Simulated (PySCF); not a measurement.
# C5H6 (Cyclopropylacetylene): PBE0/6-31G(d) (spherical functions)

Wanted: a structure relaxation of C5H6 (Cyclopropylacetylene). The job is set up through a Python script.

The results are computed with PySCF 2.14.0.

1 further run of the same task is left out (it didn't finish).

## (1) Starting point

C5H6: 11 atoms, total charge 0, spin state singlet. SMILES: `C#CC1CC1`. Geometry: relaxed at GFN2-xTB. The run starts from this shape.

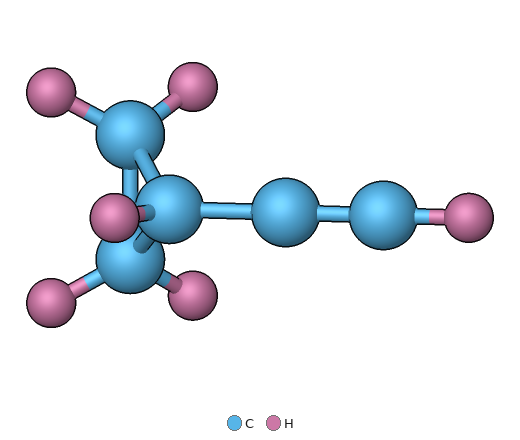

Viewed from a chosen angle; carbon blue, hydrogen pink.

## (2) A geometry optimisation at PBE0/6-31G(d) (spherical functions)

The input, run.py:

```python
# Cyclopropylacetylene
from pyscf import gto, dft
from pyscf.geomopt.geometric_solver import kernel as optimise

mol = gto.M(
    atom='''
C     -0.876620     2.323460     0.191590
C     -0.252010     1.304720     0.275870
C      0.491980     0.089500     0.370560
C     -0.243570    -1.225240     0.354640
C      0.572210    -0.818370    -0.829130
H     -1.423990     3.214670     0.119190
H      1.370550     0.164420     1.001710
H      0.122740    -2.016780     0.990860
H     -1.319000    -1.196270     0.265030
H      1.506050    -1.326860    -1.016040
H      0.051650    -0.513250    -1.724270
''',
    charge=0,
    basis='6-31g*',
    spin=0,
    verbose=3,
    max_memory=1860,
)

ks = dft.RKS(mol)
ks.xc = 'pbe0'
ks.grids.level = 2
ks.conv_tol = 1e-10
converged, mol_eq = optimise(ks, maxsteps=60, convergence_set='GAU_TIGHT')
print('converged:', converged)
print(mol_eq.tostring())

ks.reset(mol_eq)
mol = mol_eq
ks.kernel()
if not ks.converged:
    ks = ks.newton().run(ks.mo_coeff, ks.mo_occ)
etot = ks.e_tot
print('E(%s) = %.9f' % ('PBE0', etot))
```

Run with:

```
$ OMP_NUM_THREADS=1 python run.py
```

**Question.** What will come out? Wanted: total energy at the end; dipole moment; HOMO energy; LUMO energy; HOMO–LUMO gap.

Answer, from the run:

At PBE0/6-31G* (spherical functions):

| quantity | value |
| --- | --- |
| total energy at the end | -193.79331 Eh |
| dipole moment | 0.87 D |
| HOMO energy | -6.86 eV |
| LUMO energy | 1.59 eV |
| HOMO–LUMO gap | 8.45 eV |

At the final geometry: Bond lengths: C1–C2 1.209 Å, C2–C3 1.436 Å, C3–C4 1.514 Å, C3–C5 1.514 Å, C4–C5 1.493 Å, C1–H6 1.067 Å, C3–H7 1.088 Å, C4–H8 1.086 Å, C4–H9 1.085 Å, C5–H10 1.086 Å, C5–H11 1.085 Å. Some angles: C1–C2–C3 179.9°, C2–C3–C4 120.0°, C2–C3–C5 120.0°, C4–C3–C5 59.1°, C3–C4–C5 60.5°, C3–C5–C4 60.5°, C2–C1–H6 179.9°, C2–C3–H7 114.8°, C4–C3–H7 115.9°, C5–C3–H7 115.9°. The optimisation took 16 steps and changed the energy by -0.025 eV. The measured dipole moment is 0.89 D (NIST CCCBDB); the computed value is 0.02 D (2.1 %) too low.

**Sources of the measured values.**

From NIST CCCBDB, for the gas: dipole moment 0.89 D.

Cost: the PySCF run behind this (11 atoms in its input) took 94 s of wall time on one thread of AMD EPYC 9R45 (Zen 5). The host was shared, so the time is rough.
